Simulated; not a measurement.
**Al2O3: 7 runs along one coordinate**

System: Al2O3 (5 atoms in the cell).
Method: DFT LDA+D3(BJ), scalar-relativistic, plane waves, PAW, no spin polarisation.

The 7 runs differ only in the geometry, by a strain of the cell at fixed fractional positions. Against run 4, the strain is εzz = η. The structure derives from a Materials Project entry.

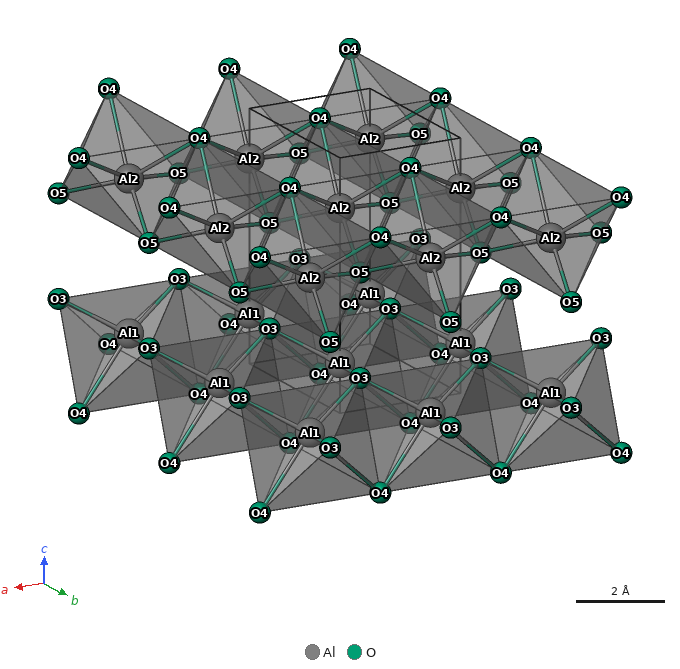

Figure 1. The structure of run 4 (polyhedral view of the cell of the calculation, repeated 2 × 2 × 1, seen at an oblique angle; polyhedra are completed across the faces of the cell; atoms are numbered from 1 in the order of the input).

### Input of run 4
```yaml
crystal:
  lattice:
    - [2.864, 0.0, 0.0]
    - [-1.432, 2.4802967564, 0.0]
    - [0.0, 0.0, 7.0956]
  atoms:
    - { symbol: Al, position: [0.0, 0.0, 0.1965910739] }
    - { symbol: Al, position: [0.0, 0.0, 0.8034089261] }
    - { symbol: O, position: [0.3333333333, 0.6666666667, 0.2931479054] }
    - { symbol: O, position: [0.6666666667, 0.3333333333, 0.0] }
    - { symbol: O, position: [0.3333333333, 0.6666666667, 0.7068520946] }
basis:
  ecutwfc: 520.0
kpoints:
  mp_grid: { grid: [9, 9, 4] }
hamiltonian:
  xc: lda
  dispersion: d3bj
scf:
  occupations: { method: gaussian, width: 0.05 }
output:
  forces: true
  stress: true
  eigenvalues: true
```

Command:
```bash
dft run input.yaml --threads 1 --pin off --max-ram 2048MiB --backend cpu --events-out ev --progress --plain --runs-dir out
```

Lattice vectors (Å) and fractional positions of run 4:
```
   2.864000    0.000000    0.000000
  -1.432000    2.480297    0.000000
   0.000000    0.000000    7.095600
Al  0.000000  0.000000  0.196591
Al  0.000000  0.000000  0.803409
O   0.333333  0.666667  0.293148
O   0.666667  0.333333  0.000000
O   0.333333  0.666667  0.706852
```

Run 2 differs from it as follows:
```diff
-    - [0.0, 0.0, 7.0956]
+    - [0.0, 0.0, 6.471]
```

### Results, with one run withheld

```csv
run,strain parameter η (%),"free energy per atom, from the lowest run given (meV)",pressure (GPa),gap on the mesh (eV)
1,−11.0026,76.68,8.49,3.91
2,−8.8026,?,?,?
3,−4.4013,0.00,−3.75,4.28
4,0.0000,4.13,−9.62,4.41
5,2.2000,19.70,−12.03,4.44
6,4.4013,43.20,−14.13,4.44
7,6.6013,73.87,−15.97,4.42
```

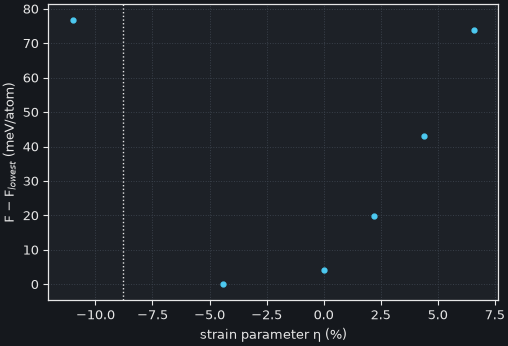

Figure 2. Free energy per atom of the runs given; the dotted line marks run 2.

Estimate the energy of run 2 from the others.

A cubic polynomial in the coordinate, fitted to the 6 runs given, misses them by at most 0.11 meV per atom. With x = η + 0.3669, it reads F = 2.2404 + 4.5225 x + 0.92733 x² − 0.014658 x³ (meV per atom). At run 2 it gives 38.88 meV per atom, and the run itself gives 38.48. The fit has its minimum at η = −2.6786 %. The gap on the mesh lies between 3.91 eV (run 1) and 4.44 eV (run 6); run 2 has 4.06 eV. These are gaps of this functional on this mesh, which can miss the band edges; they aren't the measured gap.

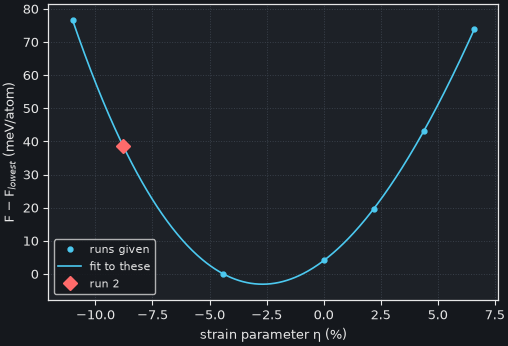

Figure 3. The fit and the withheld run.

### Output, shortened to warnings, some set-up lines, iterations and results (run 2)
```
Warning: the engine holds no damping parameters fitted to this dispersion correction and functional, so the run takes those fitted to pbe (hamiltonian.dispersion, under Limitations)
Basis set: ecut = 520 eV, 1225 PW (Γ)
Symmetry: 12 space group operations
k-points: 36 of 324 (time reversal used)
Initial density: superposition of atomic densities (neutral atoms: chi_scale 0, normalization atom), corrected by the library's trained network
[...]
SCF iter   1: F=—  HF=-2699.407791 eV  |F-HF|=—  |Δ(HF+E_count)|=         —  Δρ=1.48e-2  dr2=8.51e-2  ethr=1.77e-3  ⟨swp⟩=6.3  Hψ=3770  notcnv=0
SCF iter   2: F=—  HF=-2699.385900 eV  |F-HF|=—  |Δ(HF+E_count)|=   2.19e-2  Δρ=7.28e-3  dr2=1.28e-2  ethr=3.55e-4  ⟨swp⟩=2.6  Hψ=1422  notcnv=0  defer=36
SCF iter   3: F=—  HF=-2699.381837 eV  |F-HF|=—  |Δ(HF+E_count)|=   4.06e-3  Δρ=1.98e-3  dr2=8.09e-4  ethr=5.33e-5  ⟨swp⟩=2.0  Hψ=1093  notcnv=0
SCF iter   4: F=—  HF=-2699.381654 eV  |F-HF|=—  |Δ(HF+E_count)|=   1.83e-4  Δρ=1.19e-3  dr2=5.03e-4  ethr=3.37e-6  ⟨swp⟩=2.1  Hψ=929  notcnv=0
SCF iter   5: F=—  HF=-2699.381528 eV  |F-HF|=—  |Δ(HF+E_count)|=   1.27e-4  Δρ=1.27e-4  dr2=3.96e-6  ethr=2.10e-6  ⟨swp⟩=2.3  Hψ=862  notcnv=0
SCF iter   6: F=—  HF=-2699.381526 eV  |F-HF|=—  |Δ(HF+E_count)|=   2.13e-6  Δρ=4.75e-5  dr2=5.54e-7  ethr=1.65e-8  ⟨swp⟩=2.1  Hψ=959  notcnv=0
SCF iter   7: F=-2699.381526 eV  HF=-2699.381526 eV  |F-HF|=1.35e-8  |Δ(HF+E_count)|=   6.02e-8  Δρ=1.01e-5  dr2=2.57e-8  ethr=4.17e-10  ⟨swp⟩=6.1  Hψ=2895  notcnv=0
SCF 1 converged in 7 iterations: F = -2699.381526 eV  dr2 = 2.57e-8
SCF converged after 7 iterations
Free energy (F): -2699.381526 eV
Harris-Foulkes:  -2699.381526 eV  (|F-HF|=1.35e-8)
Internal energy: -2699.381526 eV  (E = F + TS)
E sigma→0 (E₀):  -2699.381526 eV
Fermi energy:    8.903735 eV
--- Per-component energies (eV) ---
  E_band       = -3.576580
  E_kinetic    = 589.627008
  E_local      = -1183.902462  (includes V_loc(G=0)·N_el)
  E_nonlocal   = 171.518302
  E_hartree    = 443.429953
  E_xc         = -302.151968
  E_vxc        = -346.016160  (∫ρ·V_xc dr)
  E_paw        = -1331.005406  (= ΣΔE_a)
  E_vpaw       = -121.666298  (= ΣTr[D̂ρ^β])
  E_aug_tail   = 0.002362  (compensation charges beyond the density's cutoff)
  E_ewald      = -1086.204628
  E_disp       = -1.096884  (pairwise vdW)
  E_core_change = 0.402198  (= ΣΔE_core)
  E_smearing   = -0.000000  (= −TS)
  E_closure    = 0.000000  (closes the sum)
  Σ components = -2699.381526   (vs F -2699.381526, Δ=0.00e0)
--- Forces (eV/Å), atoms counted from 1 ---
  atom   1  Al    -0.00000000    -0.00000000     1.28687952
  atom   2  Al    -0.00000000    -0.00000000    -1.28687952
  atom   3  O      0.00000000    -0.00000000     0.42772811
  atom   4  O     -0.00000000     0.00000000    -0.00000000
  atom   5  O      0.00000000    -0.00000000    -0.42772811
  max |Σ_I F_I| component: 1.85e-16 eV/Å
--- Stress (GPa, compression-positive) ---
       -5.550323      -0.000000      -0.000000
       -0.000000      -5.550323       0.000000
       -0.000000       0.000000      22.701404
  P = ⅓ Tr σ = 3.8669 GPa (38.669 kbar)
```

Notes on the run: the dispersion correction has no parameters fitted for this combination and takes those fitted for PBE.

Timing: 7 timed runs behind this (LDA+D3(BJ) single point; inputs of 5 atoms) took 3.4 to 4.5 s of wall time each (median 4 s), on one thread of Intel Xeon Platinum 8259CL (Skylake/Cascade Lake). The hosts were shared, so the times are rough. The program was a development build.
